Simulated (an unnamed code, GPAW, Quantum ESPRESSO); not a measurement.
# Angle-resolved view of bilayer GaSe, part 3 of 7

Wanted: the bands by layer, the work function or ionisation potential, and valence spectra of bilayer GaSe.

From the literature, measured:
- Band energy, valence band maximum against Fermi level, 3 tetralayers: -1.3 eV (ARPES, 60 eV photons; MBE grown on bilayer graphene; 300 K; relative to Fermi level, so depends on doping and band alignment with the graphene substrate). “Tunable Quasiparticle Band Gap in Few Layer GaSe/graphene Van der Waals Heterostructures”, 2017, arxiv:1707.01288.

unnamed code, Quantum ESPRESSO 7.5 and GPAW 26.7.0; DFT, PBE, plane-wave PAW, default files, scalar-relativistic (the session's first sound run).

So far, gap on the k-mesh (eV): step 2 (the crystal that the slab is cut from) 1.21.

## (4) Layer-resolved bands, DOS and potential (continued)

The broadened DOS, unweighted empty DOS by E, zero at the valence-band maximum; read off at these points:

| E (eV) | broadened DOS, unweighted empty DOS (states/eV/cell) |
| --- | --- |
| 0.50 | 0 |
| 1.00 | 0.00105 |
| 1.50 | 0.182 |
| 2.00 | 2.21 |
| 2.50 | 5.79 |
| 2.84 | 6.47 |
| 3.00 | 6.03 |
| 3.50 | 1.92 |
| 4.00 | 3.40 |
| 4.50 | 6.63 |

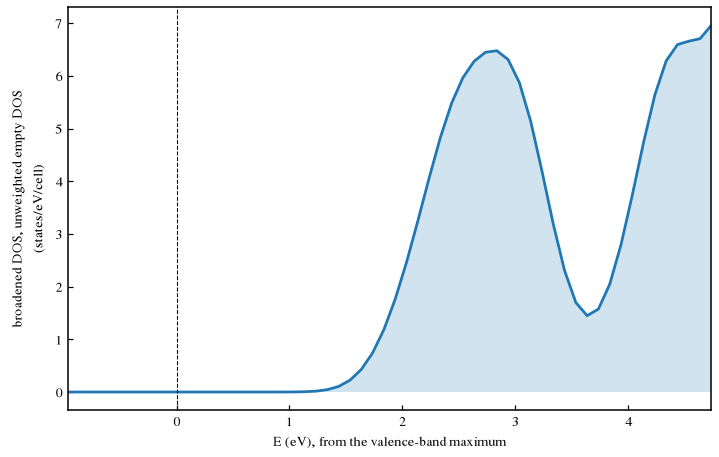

Broadened DOS, unweighted empty DOS, plotted against E.

Recipe: projected DOS times atomic cross section and asymmetry factor (linear light, 0° from the polarisation), occupied states only, Fermi edge at 300 K, a Lorentzian width of 0.05 eV growing by 0.08 eV per eV of binding energy, and a resolution of 0.15 eV. Each atom is damped by exp[−depth/(λ cos θ)], θ = 30° from the normal, λ from the universal curve. Curves are cut 10 eV under the photon energy, above any shell that the free atom's threshold puts out of reach, or at the lower edge of the window: 11.1 eV at 21.2 eV, 16.6 eV at 40.8 eV, 16.6 eV at 600 eV, 16.6 eV at 1486.7 eV and 16.6 eV at 8047.8 eV. Matrix elements of the solid and inelastic losses aren't modelled, nor non-dipole terms, which matter above 3 keV.

How the area divides among the shells (%):

| shell | 21.2 eV | 40.8 eV | 600 eV | 1486.7 eV | 8047.8 eV |
| --- | --- | --- | --- | --- | --- |
| Se 4s | 0.0 | 7.6 | 3.9 | 12.1 | 51.3 |
| Se 4p | 94.5 | 29.7 | 7.0 | 17.1 | 20.1 |
| Ga 4s | 0.1 | 4.0 | 1.4 | 4.4 | 17.3 |
| Ga 4p | 5.4 | 2.1 | 0.9 | 2.1 | 2.0 |
| Ga 3d | 0.0 | 56.6 | 86.7 | 64.3 | 9.3 |

Regions along c: top from 17.9 to 24.3 Å, middle from 11.5 to 16.3 Å.

States with weight above 0.08 nearest the zero at K of the zone, within the window kept, -7.1 to 5.1 eV (levels that the program groups as degenerate share a row):

| E (eV) | weight, total | weight, top | weight, middle |
| --- | --- | --- | --- |
| -4.25 | 1.00 | 0.14 | 0.53 |
| -4.12 | 1.00 | 0.29 | 0.28 |
| -3.83 | 1.00 | 0.36 | 0.24 |
| -3.70 | 1.00 | 0.21 | 0.45 |
| -2.52 | 2.00 | 0.38 | 0.73 |
| -1.98 | 2.00 | 0.67 | 0.34 |
| -1.64 | 2.00 | 0.46 | 0.68 |
| 2.03 | 1.00 | 0.22 | 0.22 |
| 2.35 | 1.00 | 0.28 | 0.15 |
| 3.02 | 2.00 | 0.49 | 0.56 |

States with weight above 0.08 nearest the zero at Γ of the zone, within the window kept, -7.1 to 5.1 eV (levels that the program groups as degenerate share a row):

| E (eV) | weight, total | weight, top | weight, middle |
| --- | --- | --- | --- |
| -0.86 | 2.00 | 0.14 | 1.47 |
| -0.84 | 1.00 | 0.24 | 0.31 |
| -0.77 | 2.00 | 0.57 | 0.72 |
| -0.69 | 2.00 | 0.85 | 0.26 |
| -0.64 | 2.00 | 0.43 | 0.99 |
| -0.05 | 1.00 | 0.28 | 0.29 |
| 1.69 | 1.00 | 0.27 | 0.34 |
| 2.24 | 1.00 | 0.27 | 0.30 |
| 2.80 | 1.00 | 0.17 | 0.49 |
| 2.85 | 1.00 | 0.27 | 0.34 |

States with weight above 0.08 nearest the zero at M of the zone, within the window kept, -7.1 to 5.1 eV (levels that the program groups as degenerate share a row):

| E (eV) | weight, total | weight, top | weight, middle |
| --- | --- | --- | --- |
| -2.22 | 1.00 | 0.31 | 0.27 |
| -2.11 | 1.00 | 0.30 | 0.30 |
| -1.96 | 1.00 | 0.11 | 0.51 |
| -1.95 | 1.00 | 0.39 | 0.20 |
| -1.85 | 1.00 | 0.20 | 0.49 |
| -1.80 | 1.00 | 0.34 | 0.14 |
| -1.53 | 1.00 | 0.26 | 0.25 |
| 1.74 | 1.00 | 0.21 | 0.42 |
| 1.92 | 1.00 | 0.24 | 0.24 |
| 2.19 | 1.00 | 0.24 | 0.33 |

The largest force component on a free atom is 0.083 eV/Å. The relaxation held a dispersion term that this run leaves out, so the two needn't agree; the term doesn't enter the levels.

## (5) With PBEsol

This step: DFT, PBEsol, plane-wave PAW, default files, scalar-relativistic (unnamed code).

The run is repeated with PBEsol on the same cell, to see how much the levels hang on the functional.

input.yaml reads:

```yaml
crystal:
  lattice:
    - [3.742, 0.0, 0.0]
    - [-1.871, 3.240667061, 0.0]
    - [0.0, 0.0, 27.7352]
  atoms:
    - { symbol: Se, position: [0.3333333333, 0.6666666667, 0.731311617] }
    - { symbol: Ga, position: [0.6666666667, 0.3333333333, 0.6882273357] }
    - { symbol: Ga, position: [0.6666666667, 0.3333333333, 0.600159644] }
    - { symbol: Se, position: [0.3333333333, 0.6666666667, 0.5571945899] }
    - { symbol: Se, position: [0.6666666667, 0.3333333333, 0.4428054101] }
    - { symbol: Ga, position: [0.3333333333, 0.6666666667, 0.399840356] }
    - { symbol: Ga, position: [0.3333333333, 0.6666666667, 0.3117726643] }
    - { symbol: Se, position: [0.6666666667, 0.3333333333, 0.268688383] }
kpoints:
  mp_grid: { grid: [12, 12, 1] }
scf:
  occupations: { method: fermi_dirac, width: 0.02 }
  n_extra_bands: 12
hamiltonian:
  xc: pbesol
  pseudopotentials: { kind: paw }
output:
  forces: true
  write_potential: true
  volumetric_format: []
  eigenstates:
    kpoints:
      - [0.33333333, 0.33333333, 0.0]
      - [0.31666667, 0.31666667, 0.0]
      - [0.3, 0.3, 0.0]
      - [0.28333333, 0.28333333, 0.0]
      - [0.26666667, 0.26666667, 0.0]
      - [0.25, 0.25, 0.0]
      # [... 40 more points ...]
      - [0.36666667, 0.26666667, 0.0]
      - [0.35, 0.3, 0.0]
    e_range: [-8.0, 6.0]
    unfold:
      supercell_matrix: [[1, 0, 0], [0, 1, 0], [0, 0, 1]]
      layers:
        axis: 3
        edges: [0.124467, 0.355806, 0.412881, 0.587119, 0.644193, 0.875533]
```

Launch:

```bash
$ dft run input.yaml --threads 8 --pin off --max-ram 22528MiB --backend cpu --events-out ev --progress --plain --runs-dir out
```

Numbers of over 12 decimals in the logs are rounded to 6 here.

Log:

```text
[...]
Crystal: 8 atoms, lattice volume = 336.333 Å³
Basis set: ecut = 420 eV, 6597 PW (Γ), exchange–correlation on 54×54×384 points (8 copies of the dense FFT grid, shifted against one another)
Bands: 70, of which v1, the nominal top of the filled ones, is band 58 counted from 1 (57 counted from 0)
Symmetry: 12 space group operations
[...]
k-points: 19 of 144
[...]
SCF iter   1: F=—  HF=-36674.060777 eV  |F-HF|=—  |Δ(HF+E_count)|=         —  Δρ=2.50e-3  dr2=5.55e-2  ethr=1.77e-3  ⟨swp⟩=6.8  Hψ=5407  notcnv=0  defer=5
[...]
SCF iter   8: F=-36674.050458 eV  HF=-36674.050458 eV  |F-HF|=5.46e-8  |Δ(HF+E_count)|=   4.94e-7  Δρ=3.46e-6  dr2=2.99e-8  ethr=8.62e-11  ⟨swp⟩=16.3  Hψ=10677  notcnv=0
SCF 1 converged in 8 iterations: F = -36674.050458 eV  dr2 = 2.99e-8
[...]
WARN: The input density's exchange-correlation potential varies sharply where the density is thin. Do not read a vacuum level from v_tot or v_xc, or from such a field of the output density. On a cell that repeats whose density bears no net charge and no dipole along the vacuum's axis use v_es (v_loc + v_h of the components); under efield.dipole_correction with no amplitude use v_es + v_field, which holds any external [...]
SCF converged after 8 iterations
Free energy (F): -36674.050458 eV
[...]
Internal energy: -36674.050458 eV  (E = F + TS)
E sigma→0 (E₀):  -36674.050458 eV
Fermi energy:    2.450651 eV
[...]
--- Forces (eV/Å), atoms counted from 1 ---
  atom   1  Se    -0.00000000    -0.00000000    -0.17717871
  atom   2  Ga     0.00000000     0.00000000     0.09668329
  atom   3  Ga    -0.00000000     0.00000000    -0.04476802
  atom   4  Se     0.00000000    -0.00000000     0.17571574
  atom   5  Se    -0.00000000     0.00000000    -0.17571574
  atom   6  Ga     0.00000000    -0.00000000     0.04476802
  atom   7  Ga     0.00000000    -0.00000000    -0.09668329
  atom   8  Se     0.00000000     0.00000000     0.17717871
  max |Σ_I F_I| component: 5.55e-17 eV/Å
--- Band table (eV; the first three rows and the last of 19) ---
  k-point 0: bands = [... 54 lower, 0.9305, 0.9818, 0.9818, 1.5751, 3.2361, 3.8006, 4.3262, 4.3749, ... 8 higher]
  k-point 1: bands = [... 54 lower, 0.8184, 0.8775, 0.9994, 1.6278, 3.7648, 4.1847, 4.7707, 4.8327, ... 8 higher]
  k-point 2: bands = [... 54 lower, 0.5410, 0.6143, 1.0527, 1.5484, 4.3979, 4.5415, 4.6274, 4.8266, ... 8 higher]
  k-point 18: bands = [... 54 lower, -0.3727, -0.3727, -0.0225, -0.0225, 3.5716, 3.8959, 4.6136, 4.6136, ... 8 higher]
```

Wall time 18 s (8 threads of Arm Neoverse N1, shared host); peak memory 1.5 GiB.

Numbers from this step:

| Item | Value |
| --- | --- |
| free energy | -36674.0505 eV |
| Fermi energy | 2.451 eV |
| gap on the k-mesh | 1.608 eV |
| ionisation potential, upper face | 5.522 eV |
| upper vacuum level less the lowest empty level (Kohn–Sham affinity) | 3.914 eV |
| ionisation potential, lower face | 5.522 eV |

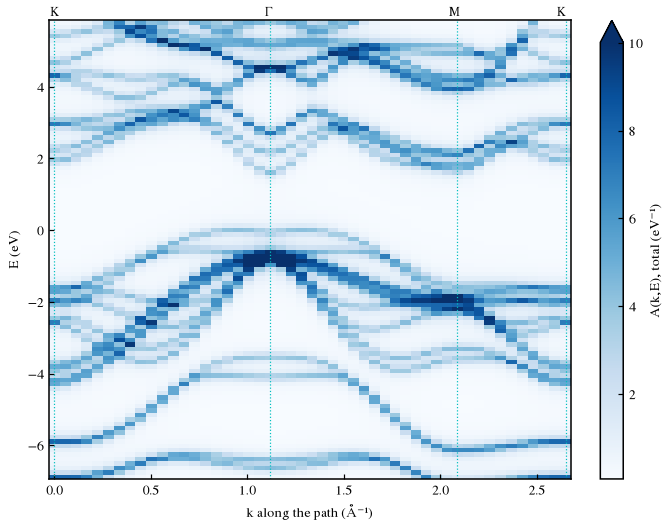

A(k,E), total over k along the path and E. Zero: valence-band maximum.

Peaks of A(k,E) at the labelled points: for each region the eleven nearest the zero at most, each over 6 % of that point's highest, and the highest may be left out; weight and spread sum the levels within three half widths or 0.3 eV, so near peaks share levels. Peaks of the spectral function, the first 40 of 96 rows:

| point | weight on | E (eV) | A (1/eV) | weight near the peak | rms spread of levels (eV) |
| --- | --- | --- | --- | --- | --- |
| K | total | -4.28 | 5.435 | 2 | 0.065 |
| K | total | -4.18 | 5.587 | 2 | 0.065 |
| K | total | -3.86 | 5.582 | 2 | 0.066 |
| K | total | -3.76 | 5.444 | 2 | 0.066 |
| K | total | -2.54 | 8.232 | 2 | 0 |
| K | total | -2 | 8.553 | 2 | 0 |
| K | total | -1.66 | 8.406 | 2 | 0 |
| K | total | 1.94 | 4.283 | 1 | 0 |
| K | total | 2.26 | 4.328 | 1 | 0 |
| K | total | 2.98 | 8.075 | 2 | 0 |
| K | total | 4.3 | 8.121 | 2 | 0 |
| K | top | -4.16 | 1.48 | 0.797 | 0.171 |
| K | top | -3.88 | 1.737 | 0.853 | 0.168 |
| K | top | -2.54 | 1.618 | 0.386 | 0 |
| K | top | -2 | 2.765 | 0.662 | 0 |
| K | top | -1.66 | 1.953 | 0.455 | 0 |
| K | top | 1.94 | 0.939 | 0.215 | 0 |
| K | top | 2.26 | 1.176 | 0.276 | 0 |
| K | top | 2.98 | 1.991 | 0.493 | 0 |
| K | top | 4.3 | 2.066 | 0.508 | 0 |
| K | top | 4.7 | 1.151 | 0.266 | 0 |
| K | top | 5.44 | 1.009 | 0.245 | 0 |
| K | middle | -4.28 | 2.455 | 0.796 | 0.062 |
| K | middle | -3.76 | 2.192 | 0.703 | 0.062 |
| K | middle | -2.54 | 2.953 | 0.726 | 0 |
| K | middle | -2 | 1.571 | 0.343 | 0 |
| K | middle | -1.66 | 2.779 | 0.677 | 0 |
| K | middle | 1.94 | 0.93 | 0.22 | 0 |
| K | middle | 2.26 | 0.688 | 0.152 | 0 |
| K | middle | 2.98 | 2.259 | 0.562 | 0 |
| K | middle | 4.3 | 1.556 | 0.378 | 0 |
| K | middle | 4.7 | 1.227 | 0.289 | 0 |
| K | middle | 5.44 | 0.912 | 0.219 | 0 |
| Γ | total | -4.1 | 4.089 | 1 | 0 |
| Γ | total | -3.52 | 4.051 | 1 | 0 |
| Γ | total | -0.7 | 20.11 | 9 | 0.086 |
| Γ | total | -0.06 | 4.481 | 1 | 0 |
| Γ | total | 1.6 | 4.15 | 1 | 0 |
| Γ | total | 2.18 | 4.227 | 1 | 0 |
| Γ | total | 2.72 | 7.453 | 2 | 0.024 |

The planar mean, electrostatic potential oscillates, so the rows of the table below give means over windows of 2 Å about each position, cut where the curve ends. Its maxima inside the range that stand out by 2 % of the span (Å: eV): 9.8: 2.65, 13.9: 4.82, 17.9: 2.65. Its minima: 8.1: -6.25, 11.7: -6.23, 16.0: -6.23, 19.6: -6.25.

From the valence-band maximum. Table of planar mean, electrostatic potential by z; means over each step:

| z (Å) | planar mean, electrostatic potential (eV) |
| --- | --- |
| 0 | 5.52 |
| 2 | 5.52 |
| 4 | 5.52 |
| 6 | 3.78 |
| 8 | -4.23 |
| 10 | -0.176 |
| 12 | -3.91 |
| 14 | 2.94 |
| 16 | -4.27 |
| 18 | -0.177 |
| 20 | -3.86 |
| 22 | 4.61 |
| 24 | 5.52 |
| 26 | 5.52 |

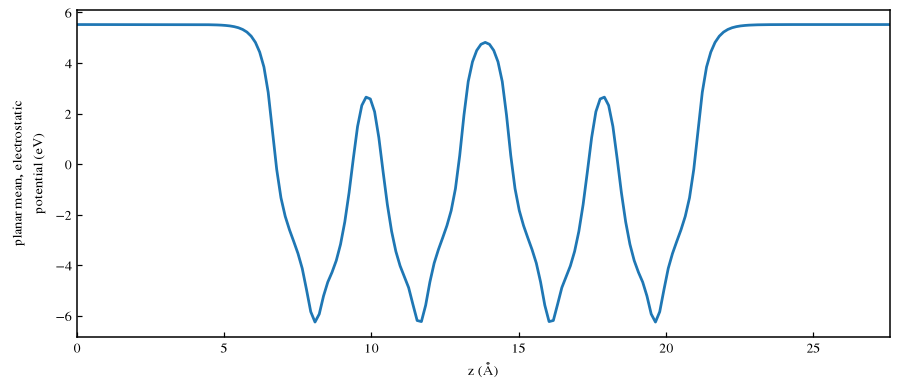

Planar mean, electrostatic potential against z.

Levels are drawn here with a half width of 0.08 eV, so heights of A(k,E) don't compare between steps with other widths.

The two runs compared:

| quantity | this run | base run | difference |
| --- | --- | --- | --- |
| ionisation potential, upper face (eV) | 5.5218 | 5.493 | 0.0288 |
| upper vacuum level less the lowest empty level (Kohn–Sham affinity) (eV) | 3.9136 | 3.8067 | 0.107 |
| gap on the k-mesh (eV) | 1.6083 | 1.6862 | -0.0780 |

One result that differs is the gap on the k-mesh, 1.61 eV against 1.69 eV.

## (6) With spin–orbit coupling

This step: DFT, PBE, plane-wave PAW, default files, with spin-orbit coupling (unnamed code).

Spin–orbit coupling splits and shifts levels of heavy atoms, so the bands are solved again with spinors.

input.yaml reads:

```yaml
crystal:
  lattice:
    - [3.742, 0.0, 0.0]
    - [-1.871, 3.240667061, 0.0]
    - [0.0, 0.0, 27.7352]
  atoms:
    - { symbol: Se, position: [0.3333333333, 0.6666666667, 0.731311617] }
    - { symbol: Ga, position: [0.6666666667, 0.3333333333, 0.6882273357] }
    - { symbol: Ga, position: [0.6666666667, 0.3333333333, 0.600159644] }
    - { symbol: Se, position: [0.3333333333, 0.6666666667, 0.5571945899] }
    - { symbol: Se, position: [0.6666666667, 0.3333333333, 0.4428054101] }
    - { symbol: Ga, position: [0.3333333333, 0.6666666667, 0.399840356] }
    - { symbol: Ga, position: [0.3333333333, 0.6666666667, 0.3117726643] }
    - { symbol: Se, position: [0.6666666667, 0.3333333333, 0.268688383] }
kpoints:
  mp_grid: { grid: [12, 12, 1] }
  band_path:
    path:
      - [0.3333333333333, 0.3333333333333, 0.0]
      - [0.0, 0.0, 0.0]
      - [0.5, 0.0, 0.0]
      - [0.3333333333333, 0.3333333333333, 0.0]
    npoints: 20
scf:
  occupations: { method: fermi_dirac, width: 0.02 }
  n_extra_bands: 24
hamiltonian:
  xc: pbe
  pseudopotentials: { kind: paw_fr }
output:
  forces: true
  write_potential: true
  volumetric_format: []
  fatbands: true
magnetization:
  noncollinear: true
  spin_orbit: true
```

Log:

```text
[...]
non-collinear run that drives no moment, with spin-orbit: no starting moment large enough to seed its density (crystal.atoms[].spin), no starting occupations that ask for one, no magnetisation constraint and no magnetic field, so the semilocal B_xc is pinned to zero
Crystal: 8 atoms, lattice volume = 336.333 Å³
Basis set: ecut = 420 eV, 6597 PW (Γ), exchange–correlation on 54×54×384 points (8 copies of the dense FFT grid, shifted against one another)
Bands: 140, of which v1, the nominal top of the filled ones, is band 116 counted from 1 (115 counted from 0)
Symmetry: 12 space group operations + 12 with time reversal
[...]
k-points: 19 of 144
Projection manifold: j_resolved (fully-relativistic pseudo-atomic orbitals)
[...]
SCF iter   1: F=—  HF=-37014.495405 eV  |F-HF|=—  |Δ(HF+E_count)|=         —  Δρ=2.50e-2  dr2=2.18e0  dr2_m=0.00e0 (ungated)  ethr=1.88e-3  |M|=0.00e0 ∫|m|=0.00e0 μB  |m|>n=0.0e0 m-floor=0.0e0 τ_xc=0.0e0  β_m=0.30  ⟨swp⟩=2.5  Hψ=8010  notcnv=0
[...]
spin=Noncollinear: Resta preconditioning applied to the charge; magnetization (m_x, m_y, m_z) channels mix plain (no charge-response kernel on spin).
SCF iter   2: F=—  HF=-37014.152048 eV  |F-HF|=—  |Δ(HF+E_count)|=   3.43e-1  Δρ=1.76e-2  dr2=9.34e-1  dr2_m=0.00e0 (ungated)  ethr=1.88e-3  |M|=0.00e0 ∫|m|=0.00e0 μB  |m|>n=0.0e0 m-floor=0.0e0 τ_xc=0.0e0  β_m=0.54  ⟨swp⟩=2.0  Hψ=1558  notcnv=0
[...]
SCF iter  10: F=-37014.014929 eV  HF=-37014.014929 eV  |F-HF|=5.11e-8  |Δ(HF+E_count)|=   2.18e-7  Δρ=4.29e-6  dr2=4.79e-8  dr2_m=0.00e0 (ungated)  ethr=8.62e-11  |M|=0.00e0 ∫|m|=0.00e0 μB  |m|>n=0.0e0 m-floor=0.0e0 τ_xc=0.0e0  ⟨swp⟩=16.5  Hψ=11368  notcnv=0
SCF 1 converged in 10 iterations: F = -37014.014929 eV  dr2 = 4.79e-8
[...]
SCF converged after 10 iterations
Magnetization: |M| = 0.0000 μB,  M = (+0.0000, +0.0000, +0.0000) μB
Absolute magnetization: 0.0000 μB (∫|m|)
  site 0: m = (+0.0000, +0.0000, +0.0000) μB, |m| = 0.0000 μB  (R = 1.02 Å)
  site 1: m = (+0.0000, +0.0000, +0.0000) μB, |m| = 0.0000 μB  (R = 1.01 Å)
  site 2: m = (+0.0000, +0.0000, +0.0000) μB, |m| = 0.0000 μB  (R = 1.01 Å)
  site 3: m = (+0.0000, +0.0000, +0.0000) μB, |m| = 0.0000 μB  (R = 1.02 Å)
  site 4: m = (+0.0000, +0.0000, +0.0000) μB, |m| = 0.0000 μB  (R = 1.02 Å)
  site 5: m = (+0.0000, +0.0000, +0.0000) μB, |m| = 0.0000 μB  (R = 1.01 Å)
  site 6: m = (+0.0000, +0.0000, +0.0000) μB, |m| = 0.0000 μB  (R = 1.01 Å)
  site 7: m = (+0.0000, +0.0000, +0.0000) μB, |m| = 0.0000 μB  (R = 1.02 Å)
Free energy (F): -37014.014929 eV
[...]
Internal energy: -37014.014929 eV  (E = F + TS)
E sigma→0 (E₀):  -37014.014929 eV
Fermi energy:    2.581457 eV
[...]
--- Forces (eV/Å), atoms counted from 1 ---
  atom   1  Se    -0.00000000    -0.00000000     0.08443670
  atom   2  Ga     0.00000000     0.00000000     0.07293733
  atom   3  Ga     0.00000000     0.00000000    -0.00591812
  atom   4  Se    -0.00000000    -0.00000000     0.01678702
  atom   5  Se     0.00000000     0.00000000    -0.01678702
  atom   6  Ga     0.00000000    -0.00000000     0.00591812
  atom   7  Ga    -0.00000000    -0.00000000    -0.07293733
  atom   8  Se    -0.00000000     0.00000000    -0.08443670
  max |Σ_I F_I| component: 2.31e-18 eV/Å
--- Band table (eV; the first three rows and the last of 19) ---
  k-point 0: bands = [... 112 lower, 1.2075, 1.2075, 1.6979, 1.6979, 3.3972, 3.3972, 3.9486, 3.9486, ... 20 higher]
  k-point 1: bands = [... 112 lower, 1.1484, 1.1484, 1.7318, 1.7318, 3.9112, 3.9112, 4.3198, 4.3198, ... 20 higher]
  k-point 2: bands = [... 112 lower, 1.1662, 1.1662, 1.6417, 1.6417, 4.5331, 4.5331, 4.6676, 4.6676, ... 20 higher]
  k-point 18: bands = [... 112 lower, 0.0532, 0.0532, 0.0898, 0.0898, 3.7410, 3.7410, 4.0584, 4.0584, ... 20 higher]
```

Elapsed: 6.5 min, on 8 threads; peak memory 6 GiB; 52 min of CPU time.

Numbers from this step:

* free energy: -37014.0149 eV
* Fermi energy: 2.581 eV
* gap on the k-mesh: 1.665 eV
* gap on the path: 1.665 eV
* least direct gap on the path: 1.699 eV
* valence top on path: 1.00e-4 eV
* ionisation potential, upper face: 5.468 eV
* upper vacuum level less the lowest empty level (Kohn–Sham affinity): 3.802 eV
* ionisation potential, lower face: 5.468 eV

Electronic bands along the path, in eV, zero at the valence-band maximum; v1 is the highest filled band, c1 the lowest empty one:

| point | v4 | v3 | v2 | v1 | c1 | c2 | c3 | c4 |
| --- | --- | --- | --- | --- | --- | --- | --- | --- |
| K | -1.68 | -1.68 | -1.64 | -1.64 | 2.01 | 2.01 | 2.33 | 2.33 |
| Γ | -0.52 | -0.52 | -0.03 | -0.03 | 1.67 | 1.67 | 2.22 | 2.22 |
| M | -1.76 | -1.76 | -1.53 | -1.53 | 1.71 | 1.71 | 1.89 | 1.89 |
| K | -1.68 | -1.68 | -1.64 | -1.64 | 2.01 | 2.01 | 2.33 | 2.33 |

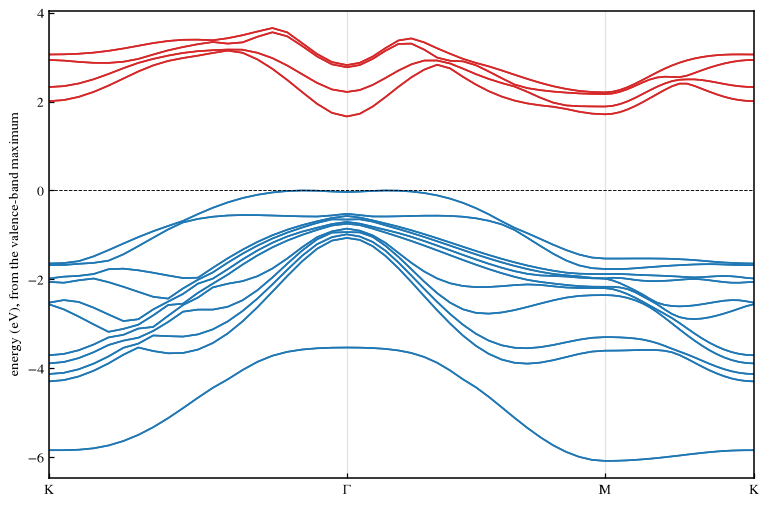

Electronic bands along the path; lines of filled and empty bands in two colours.

The two runs compared:

| quantity | this run | base run | difference |
| --- | --- | --- | --- |
| ionisation potential, upper face (eV) | 5.4677 | 5.493 | -0.0253 |
| upper vacuum level less the lowest empty level (Kohn–Sham affinity) (eV) | 3.8023 | 3.8067 | -0.00440 |
| gap on the k-mesh (eV) | 1.6654 | 1.6862 | -0.0208 |

The path shows an indirect gap of 1.67 eV (valence top between K and Γ, conduction bottom at Γ). The least direct gap is 1.70 eV.

(Part 3 of 7 ends here.)

[Logs are printed without paths, hosts, clocks, repeated set-up lines and the standing remarks that a program may print on its own settings, such as how far it seeks lower states.]

[Hosts, paths, dates, database ids (printed as entryN), source tags and the programs' standing remarks are cut or masked in the printed files.]

[Maps of the electrostatic potential energy from the unnamed code leave out the sawtooth potential of an applied field or a dipole correction, so their vacuum need not be flat; work functions include it.]
